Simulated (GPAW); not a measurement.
# NaTeH6O6F (R3): the O K absorption edge, part 2 of 2

What does one-electron theory with a core hole give for the O K edge of NaTeH6O6F (R3)?

GPAW 26.7.0; X-ray absorption from dipole matrix elements to empty bands, plane-wave PAW LDA.

So far. Step 2 (The field without a hole): The mesh shows a gap of 3.39 eV, so the hole is first treated in a charged cell, without the excited electron.

### Step 4. Spectrum with FCH, O atom 4

The holes are 5.7 Å apart. In GPAW the data set carries the hole's charge, so charge=0 means a charged cell and charge=-1 a neutral one. The excited electron is left out and a uniform background balances the charge. After the field has converged, empty bands are computed with the density fixed and the dipole matrix elements are summed.

The absorber has 1 H at 1.03 Å, 1 H at 1.72 Å and 1 Te at 1.96 Å (distorted pyramidal, site symmetry 1).

The input, xas.py:

```python
import numpy as np
from ase import Atoms
from ase.parallel import parprint, paropen
from gpaw import GPAW, PW, FermiDirac, Mixer, MixerDif, setup_paths
from gpaw.test import gen
setup_paths.insert(0, '.')
gen('O', name='fch1s', xcname='LDA', corehole=(1, 0, 1), write_xml=True)
from gpaw.mpi import world
world.barrier()

atoms = Atoms('TeNaFO6H6',
    cell=[[0, -3.52381808, 4.49186429],
     [3.05171598, 1.76190904, 4.49186429],
     [-3.05171598, 1.76190904, 4.49186429]],
    scaled_positions=[[0.997182, 0.997182, 0.997182],
     [0.623782, 0.623782, 0.623782],
     [0.443863, 0.443863, 0.443863],
     [0.366075, 0.842299, 0.028994],
     [0.028994, 0.366075, 0.842299],
     [0.842299, 0.028994, 0.366075],
     [0.64306, 0.176437, 0.935205],
     [0.935205, 0.64306, 0.176437],
     [0.176437, 0.935205, 0.64306],
     [0.382191, 0.679367, 0.20118],
     [0.20118, 0.382191, 0.679367],
     [0.679367, 0.20118, 0.382191],
     [0.54478, 0.044963, 0.983524],
     [0.983524, 0.54478, 0.044963],
     [0.044963, 0.983524, 0.54478]],
    pbc=True)
atoms.calc = calc = GPAW(legacy_gpaw=True, mode=PW(500, force_complex_dtype=True), xc='LDA', setups={3: 'fch1s'},
    kpts={'size': (4, 4, 4), 'gamma': True}, occupations=FermiDirac(0.02),
    charge=0, mixer=Mixer(0.1, 5, 50), maxiter=150,
    convergence={'density': 0.0001, 'eigenstates': 1e-6}, txt='scf.txt')
energy = atoms.get_potential_energy() + calc.get_reference_energy()
ef = calc.get_fermi_level()
out = dict(energy=energy, fermi=ef, forces=atoms.get_forces().tolist())
parprint(f'all-electron energy {energy:.4f} eV, Fermi level {ef:.4f} eV')
ev = np.array([[calc.get_eigenvalues(k, s) for k in range(len(calc.get_ibz_k_points()))] for s in range(calc.get_number_of_spins())])
out['homo'], out['lumo'], out['counts'] = ev[ev < ef].max(), ev[ev > ef].min(), sorted(set((ev < ef).sum((0, 2)).tolist()))
out['filled'] = (ev[:, 0] < ef).sum(1).tolist()

from ase.units import Ha
from gpaw.xas import dipole_matrix_elements
nb = int(calc.get_number_of_electrons() / 2) + 89
top, nb = nb, nb + 8 + nb // 12
nscf = calc.fixed_density(kpts={'size': (4, 4, 4), 'gamma': True}, nbands=nb,
    convergence={'bands': top, 'eigenstates': 5e-3}, maxiter=60, txt='nscf.txt')
cell = atoms.cell.array
ops = [cell.T @ U.T @ np.linalg.inv(cell.T) for U in nscf.wfs.kd.symmetry.op_scc]
filled = [31]  # bands filled in the ground state, by spin
E = np.arange(-6, 34, 0.1)
fwhm = np.interp(E, [4, 25], [0.9, 3.5])
Y, X, zero, highest = 0, 0, 1e9, 1e9
for spin in range(nscf.get_number_of_spins()):
    wfs = nscf.wfs
    mine = wfs.bd.get_slice()  # this rank's bands
    A = dipole_matrix_elements(wfs.setups[3])
    eps = np.zeros((wfs.kd.nibzkpts, nb))
    d = np.zeros((3, A.shape[1], wfs.kd.nibzkpts, nb), complex)
    for kpt in wfs.kpt_u:
        if kpt.s == spin and 3 in kpt.P_ani:
            eps[kpt.k, mine] = kpt.eps_n * Ha
            d[:, :, kpt.k, mine] = (kpt.weight * wfs.nspins / 2) ** 0.5 * np.inner(A, kpt.P_ani[3])
    world.sum(eps)
    world.sum(d)
    T = np.einsum('amkn,bmkn->abkn', d, d.conj()).real
    T = sum(np.einsum('ai,ijkn,bj->abkn', R, T, R) for R in ops) / len(ops)
    empty = np.ones_like(eps, bool) & (np.arange(nb) >= filled[spin])
    zero, highest = min(zero, eps[empty].min()), min(highest, eps[:, top - 1].min())
    lines = [(eps, T, empty)] if spin == 0 else lines + [(eps, T, empty)]
for eps, T, empty in lines:
    f = np.einsum('aakn->akn', T).reshape(3, -1)
    x = eps.ravel() - zero
    w = np.interp(x, E, fwhm) / 2.35482
    g = np.exp(-0.5 * ((E[:, None] - x) / w) ** 2) / (w * (2 * np.pi) ** 0.5)
    Y = Y + (f * empty.ravel()) @ g.T
    X = X + (f * ~empty.ravel()) @ g.T
out.update(E=E.round(2).tolist(), xas=Y.tolist(), xes=X.tolist(), zero=zero, valid=highest - zero, nk=len(eps), nb=nb)
for i in range(0, len(E), 10):
    parprint(f'{E[i]:7.2f}', *(f'{v:10.3e}' for v in Y[:, i]))
import json
with paropen('out.json', 'w') as f:
    json.dump(out, f)
```

Started as:

```console
OMP_NUM_THREADS=1 mpirun -n 4 gpaw python xas.py
```

Numbers of over 12 decimals in the logs are rounded to 6 here.

What it wrote:

```text
Input parameters:
  convergence: {density: 0.0001,
                eigenstates: 1e-06}
  kpts: {gamma: True,
         size: (4, 4, 4)}
  maxiter: 150
  mixer: {backend: pulay,
          beta: 0.1,
          method: separate,
          nmaxold: 5,
          weight: 50}
  mode: {ecut: 500.0,
         force_complex_dtype: True,
         name: pw}
  occupations: {fixmagmom: False,
                name: fermi-dirac,
                width: 0.02}
  setups: {3: fch1s}

Initialize ...

[... PAW data sets ...]

Reference energy: -203424.718914  # eV

Spin-paired calculation

[... convergence settings ...]
Symmetries present (total): 1
  [... symmetry matrices ...]

64 k-points: 4 x 4 x 4 Monkhorst-Pack grid + [1/8,1/8,1/8]
36 k-points in the irreducible part of the Brillouin zone
       k-points in crystal coordinates                weights
   0:     0.00000000    0.00000000    0.00000000          1/64
   1:     0.00000000    0.00000000    0.25000000          2/64
   2:     0.00000000    0.00000000    0.50000000          1/64
   3:     0.00000000    0.25000000   -0.25000000          2/64
   4:     0.00000000    0.25000000    0.00000000          2/64
   5:     0.00000000    0.25000000    0.25000000          2/64
   6:     0.00000000    0.25000000    0.50000000          2/64
   7:     0.00000000    0.50000000    0.00000000          1/64
   8:     0.00000000    0.50000000    0.25000000          2/64
   9:     0.00000000    0.50000000    0.50000000          1/64
          ...
  35:     0.50000000    0.50000000    0.50000000          1/64

Wave functions: Plane wave expansion
  Cutoff energy: 500.000 eV
  Number of coefficients (min, max): 3658, 3701
  Pulay-stress correction: 0.000000 eV/Ang^3 (de/decut=0.000000)
  Using FFTW library
  Wavefunction extrapolation:
    Improved wavefunction reuse through dual PAW basis

Occupation numbers: Fermi-Dirac:
  width: 0.0200  # eV

Eigensolver
   Davidson(niter=2)

Densities:
  Coarse grid: 30*30*30 grid
  Fine grid: 60*60*60 grid
  Total Charge: 1.000000

Density mixing:
  Method: separate
  Backend: pulay
  Linear mixing parameter: 0.1
  old densities: 5
  Width of damping distribution: 1.1
  Damping of long wavelength oscillations: 50

[... Hamiltonian set-up ...]
Number of atoms: 15
Number of atomic orbitals: 45
Number of bands in calculation: 42
Number of valence electrons: 62
Bands to converge: occupied

... initialized

Initializing position-dependent things.

Density initialized from atomic densities
Creating initial wave functions:
  42 bands from LCAO basis set

                Te

                    O
                Na   H
          O
         H    O   O
              H F H H O
              H
            O

Atomic positions and initial magnetic moments

Positions:
   0 Te     0.000000   -0.000000   13.437619    ( 0.0000,  0.0000,  0.0000)
   1 Na     0.000000    0.000000    8.405832    ( 0.0000,  0.0000,  0.0000)
   2 F      0.000000   -0.000000    5.981317    ( 0.0000,  0.0000,  0.0000)
   3 O      2.481976    0.245157    5.558089    ( 0.0000,  0.0000,  0.0000)
   4 O     -1.453300    2.026875    5.558089    ( 0.0000,  0.0000,  0.0000)
   5 O     -1.028675   -2.272033    5.558089    ( 0.0000,  0.0000,  0.0000)
   6 O     -2.315544   -0.307414    7.881883    ( 0.0000,  0.0000,  0.0000)
[...]
12 H     -2.864222   -0.107605    7.066902    ( 0.0000,  0.0000,  0.0000)
  13 H      1.525300   -2.426686    7.066902    ( 0.0000,  0.0000,  0.0000)
  14 H      1.338922    2.534291    7.066902    ( 0.0000,  0.0000,  0.0000)

Unit cell:
           periodic     x           y           z      points  spacing
  1. axis:    yes    0.000000   -3.523818    4.491864    30     0.1640
  2. axis:    yes    3.051716    1.761909    4.491864    30     0.1640
  3. axis:    yes   -3.051716    1.761909    4.491864    30     0.1640

  Lengths:   5.709128   5.709128   5.709128
  Angles:   64.624465  64.624465  64.624465

Effective grid spacing dv^(1/3) = 0.1751

iter:   1  -110.598926
iter:   2  -105.813476   -1.12  -0.86
iter:   3   -99.594173   -0.91  -0.95
iter:   4   -99.364740   -2.19  -1.29
iter:   5   -99.252819   -2.19  -1.43
iter:   6   -99.229815   -2.62  -2.04
iter:   7   -99.202096   -3.18  -2.19
iter:   8   -99.201595c  -4.34  -2.56
iter:   9   -99.200205c  -4.33  -2.69
iter:  10   -99.200085c  -5.41  -3.09
iter:  11   -99.200026c  -5.49  -3.27
iter:  12   -99.200021c  -6.50c -3.54
iter:  13   -99.200016c  -6.50c -3.64
iter:  14   -99.200014c  -7.27c -3.99
iter:  15   -99.200012c  -6.98c -4.11c

Converged after 15 iterations.

Dipole moment: (0.439703, 0.160506, 0.965474) |e|*Ang

Energy contributions relative to reference atoms: (reference = -203424.718914)

Kinetic:        +43.720262
Potential:      -60.968905
External:        +0.000000
XC:             -81.568565
Entropy (-ST):   -0.000000
Local:           -0.382804
SIC:             +0.000000
--------------------------
Free energy:    -99.200012
Extrapolated:   -99.200012

Showing only first 2 kpts
 Kpt  Band  Eigenvalues  Occupancy
  0    29     -0.33964    2.00000
  0    30     -0.23398    2.00000
  0    31      2.42462    0.00000
  0    32      6.67074    0.00000

  1    29     -0.37993    2.00000
  1    30     -0.27086    2.00000
  1    31      2.75829    0.00000
[...]
Fermi level: 0.28246

Gap: 2.609 eV
Transition (v -> c):
  (s=0, k=7, n=30, [0.00, 0.50, 0.00]) -> (s=0, k=0, n=31, [0.00, 0.00, 0.00])
Direct/indirect transitions are different
Direct gap: 2.659 eV
Transition at: (s=0, k=0, n=30, [0.00, 0.00, 0.00])

Forces in eV/Ang:
  0 Te    2.13477    4.60659   -3.64134
  1 Na    0.04414   -0.32370   -0.29627
  2 F     1.61725    0.19665   -0.35169
  3 O    -0.20435   -1.17453    0.67051
  4 O    -1.39200   -0.13017   -0.25110
  5 O    -0.08953   -1.68144   -0.23045
  6 O    -0.33899   -0.53594    0.14992
[...]
12 H     0.42342   -0.30259    1.01285
 13 H     0.10857   -0.56008   -0.44110
 14 H     0.23061    0.55640   -0.44995
Scalar-relativistic atomic LDA calculation for O (Oxygen, Z=8)
Core hole in 1s state (1s occupation: 1.0)
300 radial gridpoints.
|------------------------------------------------|
|------------------------------------------------|
[... the atom generator's iteration count ...]

Energy contributions:
-------------------------
Kinetic:      +54.046737
XC:            -5.876031
Potential:   -102.458324
-------------------------
Total:        -54.287618

state      eigenvalue         ekin         rmax
-----------------------------------------------
1s^1.0 :   -21.731873    30.611423        0.127
2s^2.0 :    -1.594915     4.066245        0.801
2p^4.0 :    -1.067100     3.825706        0.682
-----------------------------------------------
(units: Bohr and Hartree)

Generating PAW setup
Kinetic energy of the core from tauc = 30.636371
Cutoffs:
rc(s)=1.300
rc(p)=1.130
rc(d)=1.170
rc(vbar)=1.300
rc(comp)=1.260
rc(nct)=1.300

Kinetic energy of the core states: 30.611423
Charge: 1.0
Core electrons: 1.0
Valence electrons: 6.0
Pseudo-core charge: 0.000198
Shape function alpha=6.299
Pseudo-electron charge 5.280306
state    eigenvalue         norm
--------------------------------
2s(2) :    -1.594915     1.065643
*s    :    -0.594915
2p(4) :    -1.067100     0.787205
*p    :    -0.067100
*d    :     0.000000
--------------------------------

Diagonalizing with gridspacing h=0.050

state   all-electron     PAW
-------------------------------
2s:      -1.594915    -1.596334
2p:      -1.067100    -1.073375
*d:                   -0.060686
*f:                   -0.013559
-------------------------------
all-electron energy -203523.9189 eV, Fermi level 0.2825 eV
[...]
31.00  3.910e-05  5.310e-05  4.894e-05
  32.00  3.979e-05  5.245e-05  5.388e-05
  33.00  4.248e-05  5.021e-05  5.887e-05
```

Elapsed: 66 s, on 4 MPI ranks of Intel Xeon Platinum 8488C (Sapphire Rapids), shared host; peak memory 0.45 GiB; 4.4 min of CPU time.

The O K spectrum, O atom 4, full core hole (charged cell) (energy from the lowest empty level; intensity scaled to a mean of 1 over the first 20 eV; polarised curves are means over the symmetry-equivalent atoms):

```tsv
E (eV)	isotropic	ε ⊥ c	ε ∥ c
-2.0	0.00	0.00	0.00
-0.5	0.07	0.08	0.06
1.0	0.95	1.01	0.83
2.5	0.00	0.00	0.00
4.0	0.70	0.74	0.62
5.5	1.67	1.85	1.31
7.0	2.23	2.55	1.59
8.5	2.19	2.19	2.19
10.0	1.63	1.83	1.24
11.5	0.94	1.02	0.76
13.0	0.58	0.59	0.56
14.5	0.40	0.38	0.42
16.0	0.46	0.46	0.45
17.5	0.57	0.59	0.54
19.0	0.62	0.64	0.59
20.5	0.66	0.69	0.61
22.0	0.80	0.84	0.71
23.5	0.85	0.88	0.78
25.0	0.79	0.79	0.79
26.5	0.73	0.72	0.75
28.0	0.70	0.70	0.71
29.5	0.69	0.69	0.69
31.0	0.72	0.71	0.75
```

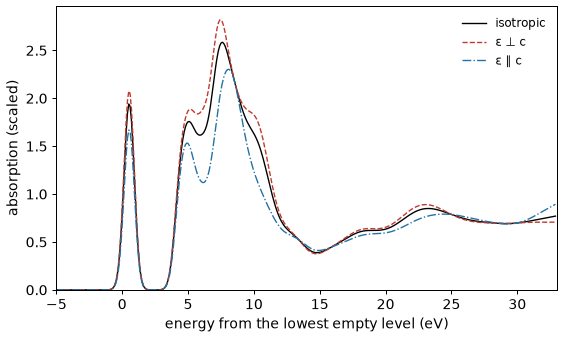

The O K edge, O atom 4, full core hole (charged cell): main maxima at 0.5, 5.1 and 7.6 eV.

Main maxima below 24 eV (height): 0.5 eV (1.94), 5.1 eV (1.76), 7.6 eV (2.59) and 23.2 eV (0.85). A K edge sees empty p states on the absorber.

The hole costs E(hole) − E(ground) = 532.40 eV, and the lowest empty level of the hole cell on the spectrum's mesh lies at 2.42 eV, which puts the zero at 534.82 eV. One term is added: -8.83 eV, since the hole is spin-paired here and a spin-polarised one costs that much less in the free atom (computed apart). The photon energy is then 525.99 eV. The functional and the charged cell's background leave an error in such absolute values: in the free atom LDA prices this hole 4.1 eV below PBE (computed apart), and PBE is itself good to a few eV.

### Step 5. Spectrum with FCH, O atom 7

The holes are 5.7 Å apart. The excited electron is left out and a uniform background balances the charge. After the field has converged, empty bands are computed with the density fixed and the dipole matrix elements are summed.

The absorber has 1 H at 1.00 Å, 1 Te at 1.95 Å and 1 Na at 2.39 Å (distorted trigonal planar, site symmetry 1).

Edit xas.py of step 4 so:

```diff
@@ -30,3 +30,3 @@
     pbc=True)
-atoms.calc = calc = GPAW(legacy_gpaw=True, mode=PW(500, force_complex_dtype=True), xc='LDA', setups={3: 'fch1s'},
+atoms.calc = calc = GPAW(legacy_gpaw=True, mode=PW(500, force_complex_dtype=True), xc='LDA', setups={6: 'fch1s'},
     kpts={'size': (4, 4, 4), 'gamma': True}, occupations=FermiDirac(0.02),
@@ -57,3 +57,3 @@
     mine = wfs.bd.get_slice()  # this rank's bands
-    A = dipole_matrix_elements(wfs.setups[3])
+    A = dipole_matrix_elements(wfs.setups[6])
     eps = np.zeros((wfs.kd.nibzkpts, nb))
@@ -61,5 +61,5 @@
     for kpt in wfs.kpt_u:
-        if kpt.s == spin and 3 in kpt.P_ani:
+        if kpt.s == spin and 6 in kpt.P_ani:
             eps[kpt.k, mine] = kpt.eps_n * Ha
-            d[:, :, kpt.k, mine] = (kpt.weight * wfs.nspins / 2) ** 0.5 * np.inner(A, kpt.P_ani[3])
+            d[:, :, kpt.k, mine] = (kpt.weight * wfs.nspins / 2) ** 0.5 * np.inner(A, kpt.P_ani[6])
     world.sum(eps)
```

What it wrote:

```text
Input parameters:
  convergence: {density: 0.0001,
                eigenstates: 1e-06}
  kpts: {gamma: True,
         size: (4, 4, 4)}
  maxiter: 150
  mixer: {backend: pulay,
          beta: 0.1,
          method: separate,
          nmaxold: 5,
          weight: 50}
  mode: {ecut: 500.0,
         force_complex_dtype: True,
         name: pw}
  occupations: {fixmagmom: False,
                name: fermi-dirac,
[...]
*p    :    -0.067100
*d    :     0.000000
--------------------------------

Diagonalizing with gridspacing h=0.050

state   all-electron     PAW
-------------------------------
2s:      -1.594915    -1.596334
2p:      -1.067100    -1.073375
*d:                   -0.060686
*f:                   -0.013559
-------------------------------
all-electron energy -203524.0287 eV, Fermi level 0.1930 eV
[...]
32.00  5.659e-05  5.257e-05  5.822e-05
  33.00  5.495e-05  5.188e-05  5.799e-05
[key lines of the parts left out:]
Converged after 14 iterations.
Dipole moment: (-0.372002, -0.259980, 1.195792) |e|*Ang
Free energy:    -99.309776
Fermi level: 0.19298
```

Elapsed: 65 s, on 4 MPI ranks; peak memory 0.44 GiB.

The O K spectrum, O atom 7, full core hole (charged cell) (energy from the lowest empty level; intensity scaled to a mean of 1 over the first 20 eV; polarised curves are means over the symmetry-equivalent atoms):

```tsv
E (eV)	isotropic	ε ⊥ c	ε ∥ c
-2.0	0.00	0.00	0.00
-0.5	0.07	0.08	0.05
1.0	0.89	0.98	0.70
2.5	0.00	0.00	0.00
4.0	1.42	1.36	1.53
5.5	1.48	1.35	1.76
7.0	2.28	1.67	3.50
8.5	2.02	1.68	2.70
10.0	0.85	0.68	1.20
11.5	0.76	0.77	0.75
13.0	0.80	0.84	0.73
14.5	0.62	0.66	0.55
16.0	0.65	0.68	0.60
17.5	0.67	0.68	0.65
19.0	0.68	0.68	0.67
20.5	0.72	0.72	0.71
22.0	0.81	0.85	0.74
23.5	0.82	0.87	0.70
25.0	0.77	0.82	0.66
26.5	0.80	0.83	0.74
28.0	0.84	0.85	0.82
29.5	0.85	0.84	0.86
31.0	0.85	0.84	0.88
```

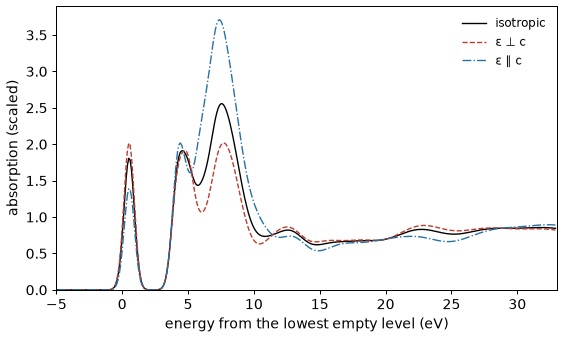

The O K edge, O atom 7, full core hole (charged cell): main maxima at 0.5, 4.6 and 7.6 eV.

Main maxima below 24 eV (height): 0.5 eV (1.81), 4.6 eV (1.91), 7.6 eV (2.56), 12.6 eV (0.82) and 22.7 eV (0.83). 

The hole costs E(hole) − E(ground) = 532.29 eV, and the lowest empty level of the hole cell on the spectrum's mesh lies at 2.47 eV, which puts the zero at 534.75 eV. With the free-atom term of -8.83 eV for this edge, the photon energy is 525.92 eV.

### Step 6. Site by site

```tsv
atom	surroundings	onset shift (eV)	energy of the highest intensity below 16 eV
4	1 H at 1.03 Å, 1 H at 1.72 Å and 1 Te at 1.96 Å (distorted pyramidal, site symmetry 1)	+0.00	7.6
7	1 H at 1.00 Å, 1 Te at 1.95 Å and 1 Na at 2.39 Å (distorted trigonal planar, site symmetry 1)	-0.07	7.6
```

On one energy scale, from the first site's zero:

```tsv
E (eV)	atom 4	atom 7
-2.0	0.00	0.00
-1.0	0.00	0.00
0.0	0.80	0.92
1.0	0.95	0.72
2.0	0.00	0.00
3.0	0.00	0.04
4.0	0.70	1.53
5.0	1.76	1.74
6.0	1.62	1.50
7.0	2.23	2.34
8.0	2.47	2.37
9.0	1.94	1.47
10.0	1.63	0.83
11.0	1.21	0.74
12.0	0.74	0.80
13.0	0.58	0.80
14.0	0.44	0.66
15.0	0.39	0.62
16.0	0.46	0.65
17.0	0.54	0.67
18.0	0.60	0.67
19.0	0.62	0.68
20.0	0.63	0.70
21.0	0.70	0.76
22.0	0.80	0.82
23.0	0.85	0.83
24.0	0.83	0.79
25.0	0.79	0.77
26.0	0.74	0.78
27.0	0.72	0.82
28.0	0.70	0.84
29.0	0.69	0.85
30.0	0.70	0.85
31.0	0.72	0.85
32.0	0.75	0.86
```

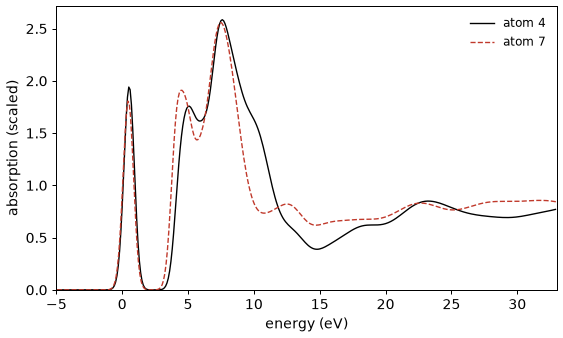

The sites' spectra.

### Step 7. Results

| Property | Result |
| --- | --- |
| absorber and edge | O K, atom 4 of the ground-state input (counted from 1) |
| surroundings | 1 H at 1.03 Å, 1 H at 1.72 Å and 1 Te at 1.96 Å (distorted pyramidal, site symmetry 1) |
| highest intensity below 16 eV | 7.6 eV above the zero, height 2.59 |
| photon energy of the zero, with the added terms | 526.0 eV (raw 534.8 eV; LDA puts this hole about 4 eV below PBE, itself good to a few eV) |

In words: The O K edge of atom 4, with 1 H at 1.03 Å, 1 H at 1.72 Å and 1 Te at 1.96 Å (distorted pyramidal, site symmetry 1), has its highest intensity of the first 16 eV at 7.6 eV above the zero, near 534 eV in photon energy (LDA puts this hole about 4 eV below PBE, itself good to a few eV), 2.6 times the mean level of the first 20 eV (Gaussian full width 0.9 eV up to 4 eV, rising linearly to 3.5 eV at 25 eV). The O K spectra of the 2 sites differ in shape by up to 22 % r.m.s. after the best shift, and their zeros spread over 0.07 eV. At the O K edge of atom 4 polarisation matters most near 7.0 eV, where the curves differ by 1.0 on this scale. The holes are only 5.7 Å apart, so the shape is probably not converged with cell size; no larger cell was run here. The mesh is coarse (0.32 Å⁻¹ between points), so small maxima may be mesh ripples. Lifetime broadening is put in by hand, and intensities beyond about 20 eV depend on it and on the partial waves. The structure is a computed Materials Project entry and may be a hypothetical form.

[Banner, clock and machine lines of the logs are left out without a mark of their own.]

[Logs are printed without paths, hosts, clocks, repeated set-up lines and the standing remarks that a program may print on its own settings, such as how far it seeks lower states.]

[Hosts, paths, dates, database ids (printed as entryN), source tags and the programs' standing remarks are cut or masked in the printed files.]

[Lists of maxima count a maximum above −3 eV only where it reaches 4 % of the highest in the window and stands out from its surroundings by 2 % of it (1.5 % where it reaches 55 %); shoulders and weaker maxima are passed over, and of the rest the first, up to two pre-edge ones and the few strongest are named.]
